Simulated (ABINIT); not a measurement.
## CaF2 (Fluorite): one start, several treatments of the self-energy

Wanted: the gap of CaF2 (Fluorite) under several approximations, with cost.

Main program and level: ABINIT 10.8.3; PBE and many-body steps on it, plane waves.

## (1) The structure

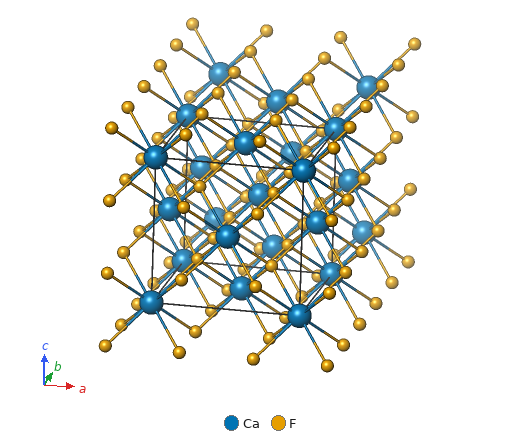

The starting structure, seen slightly off an axis (calcium blue, fluorine orange). 1×2×1 cells are drawn. This picture shows the conventional cell, with its axes. Some periodic images of atoms are drawn too.

Coordinates:

```cif
data_structure
_symmetry_space_group_name_H-M 'P 1'
_symmetry_Int_Tables_number 1
_cell_length_a 3.8622
_cell_length_b 3.8622
_cell_length_c 3.8622
_cell_angle_alpha 60.000
_cell_angle_beta 60.000
_cell_angle_gamma 60.000
_cell_volume 40.74
loop_
_atom_site_label
_atom_site_type_symbol
_atom_site_fract_x
_atom_site_fract_y
_atom_site_fract_z
_atom_site_occupancy
Ca1 Ca 0.00000 0.00000 0.00000 1
F2 F 0.25000 0.25000 0.25000 1
F3 F 0.75000 0.75000 0.75000 1
```

The cell and positions come from the Crystallography Open Database and are kept as given unless a step says otherwise.

## (2) Empty states on the mesh, 6×6×6 mesh, 141 bands

This step: ABINIT 10.8.3; DFT, PBE, plane waves, norm-conserving pseudopotentials.

The sums over transitions need many empty states on a uniform mesh; this step solves for them.

The input, run.abi:

```
acell 3*1.0 Angstrom
rprim 
  -0.000000000000 2.731000000000 2.731000000000
  2.731000000000 0.000000000000 2.731000000000
  2.731000000000 2.731000000000 -0.000000000000
ntypat 2
znucl 20 9
natom 3
typat 1 2 2
xred 
  0.000000000000 0.000000000000 0.000000000000
  0.250000000000 0.250000000000 0.250000000000
  0.750000000000 0.750000000000 0.750000000000
pp_dirpath "pseudos"
pseudos "Ca.upf, F.upf"
ecut 36
ngkpt 6 6 6
nshiftk 1
shiftk 0 0 0
kptopt 1
chksymbreak 0
irdden 1
istwfk *1
nband 141
prtvol 0
optdriver 6
gwr_task "HDIAGO"
paral_kgb 0
occopt 1
indata_prefix "in"
outdata_prefix "out"
tmpdata_prefix "tmp"
```

On the command line:

```
> OMP_NUM_THREADS=1 mpirun -n 8 abinit run.abi > log
```

The log of the run:

```text
.Version 10.8.3 of ABINIT. v10.8.2 released Aug 2026.

 Symmetries : space group Fm -3 m (#225); Bravais cF (face-center cubic)
[... echo of the input left out ...]
== DATASET  1 ==================================================================
-   mpi_nproc: 8, omp_nthreads: 1 (-1 if OMP is not activated)

--- !DatasetInfo
iteration_state: {dtset: 1, }
dimensions: {natom: 3, nkpt: 16, mband: 141, nsppol: 1, nspinor: 1, nspden: 1, mpw: 2874, }
cutoff_energies: {ecut:  36.0, pawecutdg:  -1.0, }
[...]
Indirect band gap semiconductor
 Fundamental gap:     7.332 (eV)
   VBM:     1.210 (eV) at k: [ 5.0000E-01,  5.0000E-01,  0.0000E+00]
   CBM:     8.542 (eV) at k: [ 0.0000E+00,  0.0000E+00,  0.0000E+00]
 Direct gap:         7.585 (eV) at k: [ 0.0000E+00,  0.0000E+00,  0.0000E+00]

== END DATASET(S) ==============================================================
================================================================================

 -outvars: echo values of variables after computation  --------
           etotal      0.0000000000E+00
            nband         141
             nkpt          16
          spgroup         225
 [... the other variables as echoed above ...]

 Calculation completed.
```

The job ended after 45 s (8 MPI ranks of Intel Xeon Platinum 8259CL at 2.50GHz (Skylake/Cascade Lake), shared host; peak memory 4 GiB; 6 min of CPU time).

This step gave:

* gap: 7.332 eV
* k of the valence top: 0.5, 0.5, 0
* k of the conduction bottom: 0, 0, 0
* least direct gap: 7.585 eV
* k points computed: 16
* lowest point of the top converged band, above the valence top: 111.6857 eV

On this mesh the gap is 7.332 eV.

The density comes from a self-consistent run that is not shown.

## (3) Screening, 6×6×6 mesh, 133 bands, screening to 190.5 eV

The RPA dielectric matrix is built and inverted for each q.

This step: RPA screening on PBE, plane waves, norm-conserving pseudopotentials.

Changes to run.abi since step 2:

```diff
@@ -21,10 +21,11 @@
 chksymbreak 0
-irdden 1
 istwfk *1
-nband 141
-prtvol 0
-optdriver 6
-gwr_task "HDIAGO"
-paral_kgb 0
 occopt 1
+irdwfk 1
+optdriver 3
+nband 133
+ecuteps 7
+inclvkb 2
+awtr 1
+symchi 1
 indata_prefix "in"
```

The log of the run:

```text
.Version 10.8.3 of ABINIT. v10.8.2 released Aug 2026.

 Symmetries : space group Fm -3 m (#225); Bravais cF (face-center cubic)
[... echo of the input left out ...]
== DATASET  1 ==================================================================
-   mpi_nproc: 8, omp_nthreads: 1 (-1 if OMP is not activated)

--- !DatasetInfo
iteration_state: {dtset: 1, }
dimensions: {natom: 3, nkpt: 16, mband: 133, nsppol: 1, nspinor: 1, nspden: 1, mpw: 2874, }
cutoff_energies: {ecut:  36.0, pawecutdg:  -1.0, }
electrons: {nelect:   2.40000000E+01, charge:   0.00000000E+00, occopt:   1.00000000E+00, tsmear:   1.00000000E-02, }

 SCREENING: Calculation of the susceptibility and dielectric matrices

 Based on a program developped by R.W. Godby, V. Olevano, G. Onida, and L. Reining.
 Incorporated in ABINIT by V. Olevano, G.-M. Rignanese, and M. Torrent.
.Using double precision arithmetic ; gwpc =  8

[... cell and pseudopotentials left out ...]
--------------------------------------------------------------------------------

 ==== K-mesh for the wavefunctions ====
 Number of points in the irreducible wedge :    16
[... list of points left out ...]
 Together with 48 symmetry operations and time-reversal symmetry
 yields   216 points in the full Brillouin Zone.

 ==== Q-mesh for the screening function ====
 Number of points in the irreducible wedge :    16
[... list of points left out ...]
 Together with 48 symmetry operations and time-reversal symmetry
 yields   216 points in the full Brillouin Zone.

 setmesh: FFT mesh size selected  =    30x   30x   30
          total number of points  =        27000

 vcoul_init : cutoff-mode = AUXILIARY_FUNCTION
 q-points for optical limit:   1
     1)      0.000010    0.000020    0.000030

- screening: taking advantage of time-reversal symmetry
- Maximum band index for partially occupied states nbvw = 12
- Remaining bands to be divided among processors   nbcw = 121
- Number of bands treated by each node ~15

 Number of electrons calculated from density =   24.0000; Expected =   24.0000
 average of density, n =  0.087301
 r_s =    1.3984
 omega_plasma =   28.5013 [eV]

 calculating chi0 at frequencies [eV] :
  1    0.000000E+00    0.000000E+00
  2    0.000000E+00    2.850135E+01

--------------------------------------------------------------------------------
  q-point number  1        q = ( 0.000000, 0.000000, 0.000000) [r.l.u.]
--------------------------------------------------------------------------------
[... chi0 elements left out ...]
 For q-point:  0.000010 0.000020 0.000030
  dielectric constant =   2.1793
  dielectric constant without local fields =   2.3639

  Average fulfillment of the sum rule on Im[epsilon] for q-point    1 :     68.27  [%]
[... wings left out ...]
  q-point number  2        q = ( 0.166667, 0.000000, 0.000000) [r.l.u.]
--------------------------------------------------------------------------------
[... chi0 elements left out ...]
  Average fulfillment of the sum rule on Im[epsilon] for q-point    2 :     79.61  [%]

 [... 14 further q-points ...]
```

Elapsed: 4.2 min, on 8 MPI ranks; peak memory 2.6 GiB.

This step gave:

- ε∞ with local fields, on this mesh, along the program's q direction: 2.179
- the same without local fields: 2.364
- plasma frequency: 28.50 eV
- plane waves in the screening matrix: 259

Local fields lower ε∞ by 8 %.

## (4) G0W0, Godby-Needs plasmon pole

The self-energy is evaluated for the states that the input lists, and the levels follow from it, in one-shot runs by the linearised quasiparticle equation.

This step: G0W0 on PBE, plane waves, norm-conserving pseudopotentials.

Changes to run.abi since step 3:

```diff
@@ -24,8 +24,17 @@
 irdwfk 1
-optdriver 3
+optdriver 4
 nband 133
+gwcalctyp 0
+ecutsigx 36
+symsigma 1
+nkptgw 2
+kptgw 
+  0.5000000000 0.5000000000 0.0000000000
+  0.0000000000 0.0000000000 0.0000000000
+bdgw 
+  10 14
+  10 15
 ecuteps 7
-inclvkb 2
-awtr 1
-symchi 1
+irdscr 1
+ppmodel 1
 indata_prefix "in"
```

The log of the run:

```text
.Version 10.8.3 of ABINIT. v10.8.2 released Aug 2026.

 Symmetries : space group Fm -3 m (#225); Bravais cF (face-center cubic)
[... echo of the input left out ...]
== DATASET  1 ==================================================================
-   mpi_nproc: 8, omp_nthreads: 1 (-1 if OMP is not activated)

--- !DatasetInfo
iteration_state: {dtset: 1, }
dimensions: {natom: 3, nkpt: 16, mband: 133, nsppol: 1, nspinor: 1, nspden: 1, mpw: 2874, }
cutoff_energies: {ecut:  36.0, pawecutdg:  -1.0, }
electrons: {nelect:   2.40000000E+01, charge:   0.00000000E+00, occopt:   1.00000000E+00, tsmear:   1.00000000E-02, }

 SIGMA: Calculation of the GW corrections

 Based on a program developped by R.W. Godby, V. Olevano, G. Onida, and L. Reining.
 Incorporated in ABINIT by V. Olevano, G.-M. Rignanese, and M. Torrent.
.Using double precision arithmetic ; gwpc =  8

[... cell and pseudopotentials left out ...]
--------------------------------------------------------------------------------

 ==== K-mesh for the wavefunctions ====
 Number of points in the irreducible wedge :    16
[... list of points left out ...]
 Together with 48 symmetry operations and time-reversal symmetry
 yields   216 points in the full Brillouin Zone.

 ==== Q-mesh for screening function ====
 Number of points in the irreducible wedge :    16
[... list of points left out ...]
 Together with 48 symmetry operations and time-reversal symmetry
 yields   216 points in the full Brillouin Zone.

 vcoul_init : cutoff-mode = AUXILIARY_FUNCTION
 q-points for optical limit:   1
     1)      0.000010    0.000020    0.000030
 setmesh: FFT mesh size selected  =    40x   40x   40
          total number of points  =        64000

 Number of electrons calculated from density =   24.0000; Expected =   24.0000
 average of density, n =  0.087301
 r_s =    1.3984
 omega_plasma =   28.5013 [eV]

 === KS Band Gaps ===
  >>>> For spin  1
   Minimum direct gap =   7.5850 [eV], located at k-point      :   0.0000  0.0000  0.0000
   Fundamental gap    =   7.3322 [eV], Top of valence bands at :   0.5000  0.5000  0.0000
                                       Bottom of conduction at :   0.0000  0.0000  0.0000
 SIGMA fundamental parameters:
 PLASMON POLE MODEL  1
 number of plane-waves for SigmaX                 2741
 number of plane-waves for SigmaC and W            259
 number of plane-waves for wavefunctions          2741
 number of bands                                   133
 number of independent spin polarizations            1
 number of spinorial components                      1
 number of k-points in IBZ                          16
 number of q-points in IBZ                          16
 number of symmetry operations                      48
 number of k-points in BZ                          216
 number of q-points in BZ                          216
 number of frequencies for dSigma/dE                 9
 frequency step for dSigma/dE [eV]                0.25
 number of omega for Sigma on real axis              0
 max omega for Sigma on real axis  [eV]           0.00
 zcut for avoiding poles [eV]                     0.10

 EPSILON^-1 parameters (SCR file):
 dimension of the eps^-1 matrix on file            259
 dimension of the eps^-1 matrix used               259
 number of plane-waves for wavefunctions          2741
 number of bands                                   133
 number of q-points in IBZ                          16
 number of frequencies                               2
 number of real frequencies                          1
 number of imag frequencies                          1

 matrix elements of self-energy operator (all in [eV])

 Perturbative Calculation

--- !SelfEnergy_ee
iteration_state: {dtset: 1, }
kpoint     : [   0.500,    0.500,    0.000, ]
spin       : 1
KS_gap     :    8.145
QP_gap     :   12.498
Delta_QP_KS:    4.353
data: !SigmaeeData |
     Band     E0 <VxcDFT>   SigX SigC(E0)      Z dSigC/dE  Sig(E)    E-E0       E
       10   0.851 -22.573 -30.137   4.972   0.814  -0.228 -24.684  -2.112  -1.261
       11   0.851 -22.573 -30.137   4.972   0.814  -0.228 -24.684  -2.112  -1.261
       12   1.210 -23.182 -30.767   5.057   0.814  -0.229 -25.239  -2.057  -0.848
       13   9.354 -13.312  -7.386  -3.307   0.877  -0.141 -11.016   2.296  11.650
       14  10.751 -15.901  -8.408  -3.915   0.873  -0.146 -12.779   3.122  13.873

--- !SelfEnergy_ee
iteration_state: {dtset: 1, }
kpoint     : [   0.000,    0.000,    0.000, ]
spin       : 1
KS_gap     :    7.585
QP_gap     :   10.623
Delta_QP_KS:    3.038
data: !SigmaeeData |
     Band     E0 <VxcDFT>   SigX SigC(E0)      Z dSigC/dE  Sig(E)    E-E0       E
       10   0.957 -22.744 -30.353   4.999   0.814  -0.228 -24.870  -2.126  -1.169
       11   0.957 -22.744 -30.353   4.999   0.814  -0.228 -24.870  -2.126  -1.169
       12   0.957 -22.744 -30.353   4.999   0.814  -0.228 -24.870  -2.126  -1.169
       13   8.542  -9.286  -5.120  -3.141   0.890  -0.124  -8.373   0.912   9.454
       14  10.399 -14.763  -7.265  -3.970   0.875  -0.143 -11.677   3.086  13.485
       15  10.399 -14.763  -7.265  -3.970   0.875  -0.143 -11.677   3.086  13.485

== END DATASET(S) ==============================================================
================================================================================

 -outvars: echo values of variables after computation  --------
           etotal      0.0000000000E+00
            nband         133
             nkpt          16
          spgroup         225
 [... the other variables as echoed above ...]

 Calculation completed.
```

The job ended after 25 s (8 MPI ranks; peak memory 2.5 GiB).

Numbers from this step:

- G0W0 gap on the points computed: 10.30 eV
- starting gap on the mesh: 7.332 eV
- k of the valence top: 0.5, 0.5, 0
- k of the conduction bottom: 0, 0, 0
- Z at the valence top: 0.814
- Z at the conduction bottom: 0.89
- least direct G0W0 gap on the computed points: 10.62 eV

The gap on the mesh goes from 7.33 eV to 10.30 eV, a correction of +2.97 eV.

## (5) G0W0, Hybertsen-Louie plasmon pole

Changes to run.abi since step 4:

```diff
@@ -38,3 +38,3 @@
 irdscr 1
-ppmodel 1
+ppmodel 2
 indata_prefix "in"
```

The log of the run:

```text
.Version 10.8.3 of ABINIT. v10.8.2 released Aug 2026.

 Symmetries : space group Fm -3 m (#225); Bravais cF (face-center cubic)
[... echo of the input left out ...]
== DATASET  1 ==================================================================
-   mpi_nproc: 8, omp_nthreads: 1 (-1 if OMP is not activated)

--- !DatasetInfo
iteration_state: {dtset: 1, }
dimensions: {natom: 3, nkpt: 16, mband: 133, nsppol: 1, nspinor: 1, nspden: 1, mpw: 2874, }
cutoff_energies: {ecut:  36.0, pawecutdg:  -1.0, }
electrons: {nelect:   2.40000000E+01, charge:   0.00000000E+00, occopt:   1.00000000E+00, tsmear:   1.00000000E-02, }

 SIGMA: Calculation of the GW corrections

 Based on a program developped by R.W. Godby, V. Olevano, G. Onida, and L. Reining.
 Incorporated in ABINIT by V. Olevano, G.-M. Rignanese, and M. Torrent.
.Using double precision arithmetic ; gwpc =  8

[... cell and pseudopotentials left out ...]
--------------------------------------------------------------------------------

 ==== K-mesh for the wavefunctions ====
 Number of points in the irreducible wedge :    16
[... list of points left out ...]
 Together with 48 symmetry operations and time-reversal symmetry
 yields   216 points in the full Brillouin Zone.

 ==== Q-mesh for screening function ====
 Number of points in the irreducible wedge :    16
[... list of points left out ...]
 Together with 48 symmetry operations and time-reversal symmetry
 yields   216 points in the full Brillouin Zone.

 vcoul_init : cutoff-mode = AUXILIARY_FUNCTION
 q-points for optical limit:   1
     1)      0.000010    0.000020    0.000030
 setmesh: FFT mesh size selected  =    40x   40x   40
          total number of points  =        64000

 Number of electrons calculated from density =   24.0000; Expected =   24.0000
[...]
number of omega for Sigma on real axis              0
 max omega for Sigma on real axis  [eV]           0.00
 zcut for avoiding poles [eV]                     0.10

 EPSILON^-1 parameters (SCR file):
 dimension of the eps^-1 matrix on file            259
 dimension of the eps^-1 matrix used               259
 number of plane-waves for wavefunctions          2741
 number of bands                                   133
 number of q-points in IBZ                          16
 number of frequencies                               2
 number of real frequencies                          1
 number of imag frequencies                          1

 matrix elements of self-energy operator (all in [eV])

 Perturbative Calculation

--- !SelfEnergy_ee
iteration_state: {dtset: 1, }
kpoint     : [   0.500,    0.500,    0.000, ]
spin       : 1
KS_gap     :    8.145
QP_gap     :   13.148
Delta_QP_KS:    5.003
data: !SigmaeeData |
     Band     E0 <VxcDFT>   SigX SigC(E0)      Z dSigC/dE  Sig(E)    E-E0       E
       10   0.851 -22.573 -30.137   4.239   0.878  -0.139 -25.492  -2.919  -2.068
       11   0.851 -22.573 -30.137   4.239   0.878  -0.139 -25.492  -2.919  -2.068
       12   1.210 -23.182 -30.767   4.326   0.877  -0.140 -26.041  -2.859  -1.650
[...]
--- !SelfEnergy_ee
iteration_state: {dtset: 1, }
kpoint     : [   0.000,    0.000,    0.000, ]
spin       : 1
KS_gap     :    7.585
QP_gap     :   11.225
Delta_QP_KS:    3.640
data: !SigmaeeData |
     Band     E0 <VxcDFT>   SigX SigC(E0)      Z dSigC/dE  Sig(E)    E-E0       E
[...]
14  10.399 -14.763  -7.265  -4.242   0.904  -0.107 -11.821   2.942  13.342
       15  10.399 -14.763  -7.265  -4.242   0.904  -0.107 -11.821   2.942  13.342

== END DATASET(S) ==============================================================
================================================================================

 -outvars: echo values of variables after computation  --------
           etotal      0.0000000000E+00
            nband         133
             nkpt          16
          spgroup         225
 [... the other variables as echoed above ...]

 Calculation completed.
```

The job ended after 26 s (8 MPI ranks; peak memory 2.4 GiB).

This step gave:

```yaml
g0w0_gap_on_the_points_computed: 10.91 eV
starting_gap_on_the_mesh: 7.332 eV
k_of_the_valence_top: 0.5, 0.5, 0
k_of_the_conduction_bottom: 0, 0, 0
z_at_the_valence_top: 0.877
z_at_the_conduction_bottom: 0.918
least_direct_g0w0_gap_on_the_computed_points: 11.23 eV
```

Against G0W0 in ABINIT (6×6×6 mesh, 133 bands, screening to 190.5 eV, Godby-Needs plasmon pole), the gap moves by +0.603 eV.

## (6) G0W0, von der Linden-Horsch plasmon pole

Changes to run.abi since step 5:

```diff
@@ -38,3 +38,3 @@
 irdscr 1
-ppmodel 2
+ppmodel 3
 indata_prefix "in"
```

The log of the run:

```text
.Version 10.8.3 of ABINIT. v10.8.2 released Aug 2026.

 Symmetries : space group Fm -3 m (#225); Bravais cF (face-center cubic)
[... echo of the input left out ...]
== DATASET  1 ==================================================================
-   mpi_nproc: 8, omp_nthreads: 1 (-1 if OMP is not activated)

--- !DatasetInfo
iteration_state: {dtset: 1, }
dimensions: {natom: 3, nkpt: 16, mband: 133, nsppol: 1, nspinor: 1, nspden: 1, mpw: 2874, }
cutoff_energies: {ecut:  36.0, pawecutdg:  -1.0, }
[...]
Band     E0 <VxcDFT>   SigX SigC(E0)      Z dSigC/dE  Sig(E)    E-E0       E
[...]
14  10.399 -14.763  -7.265  -4.227   0.925  -0.081 -11.736   3.027  13.427
       15  10.399 -14.763  -7.265  -4.227   0.925  -0.081 -11.736   3.027  13.427

== END DATASET(S) ==============================================================
================================================================================

 -outvars: echo values of variables after computation  --------
           etotal      0.0000000000E+00
            nband         133
             nkpt          16
          spgroup         225
 [... the other variables as echoed above ...]

 Calculation completed.
```

It took 18 s on 8 MPI ranks; peak memory 2.2 GiB; 2.3 min of CPU time.

Numbers from this step:

```yaml
g0w0_gap_on_the_points_computed: 10.54 eV
starting_gap_on_the_mesh: 7.332 eV
k_of_the_valence_top: 0.5, 0.5, 0
k_of_the_conduction_bottom: 0, 0, 0
least_direct_g0w0_gap_on_the_computed_points: 10.88 eV
```

Against G0W0 in ABINIT (6×6×6 mesh, 133 bands, screening to 190.5 eV, Godby-Needs plasmon pole), the gap moves by +0.235 eV.

[end of part 1 of 3]

[Paths, hosts, dates, memory and timing lines, banners, echoed tables and standing remarks are left out of the program output.]

[Logs are printed without paths, hosts, clocks, repeated set-up lines and the standing remarks that a program may print on its own settings, such as how far it seeks lower states.]

[Runs of the session that timed out or met a known fault of the program may be left out.]

[Hosts, paths, dates, database ids (printed as entryN), source tags and the programs' standing remarks are cut or masked in the printed files.]

[G0W0 gaps are taken among the corrected bands and points alone; a level outside them can change the order at an edge.]

[Where the unnamed code stands beside ABINIT at settings called matched, ABINIT's density can come from a denser mesh and the files from another edition; pairs whose starting gaps differed by over 0.03 eV were left out, so agreement reads better than it is.]
